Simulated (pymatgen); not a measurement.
# CsCoF₃: X-ray and neutron lines compared

CsCoF₃ (space group R3̄m, No. 166), with a = 6.194 Å and c = 22.610 Å. The two patterns below are simulations from the same structure, for Cu Kα radiation (1.5418 Å) and neutrons of 1.225 Å (without magnetic scattering). The axis d doesn’t depend on the wavelength, so lines of the same planes stand at the same place.

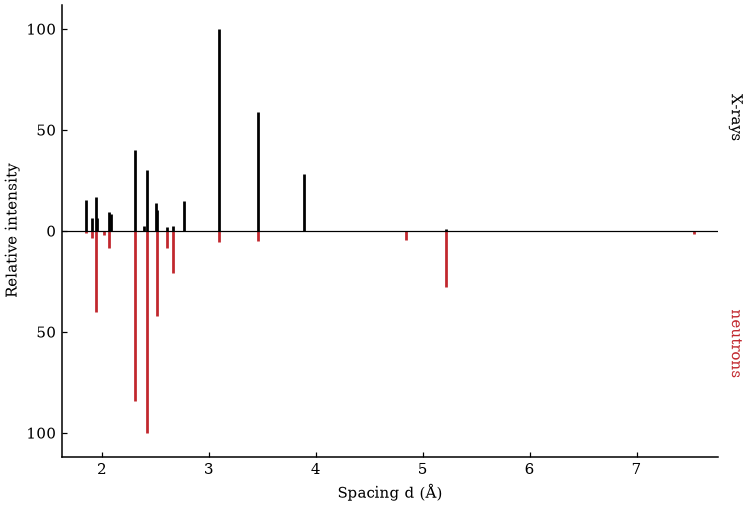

In the range that both cover, (110) (d = 3.097 Å) is the strongest line with X-rays and (024) (d = 2.423 Å) with neutrons. (024) goes from 30 % with X-rays to 100 % with neutrons. (110) goes from 100 % with X-rays to 5 % with neutrons. X-rays scatter from electrons, so Cs with 55 of them outweighs F with 9, and the atoms' scattering falls off towards small d. Neutrons scatter from nuclei, without such a fall-off, and with scattering lengths that have nothing to do with the number of electrons: 5.4 fm for Cs, 2.5 fm for Co and 5.7 fm for F. The X-ray pattern was computed with the atoms at rest, the neutron pattern with B factors of 1.1 to 1.9 Å². Both patterns are scaled to their strongest line in the range shown; lines under about 1 % are missing.

What the underlying runs cost (pymatgen, CsCoF3), all on 1 thread of AMD EPYC 9R45 (Zen 5), shared host:

| run | wall time |
| --- | --- |
| X-ray powder pattern | 1.2 s |
| neutron powder pattern | 1.1 s |
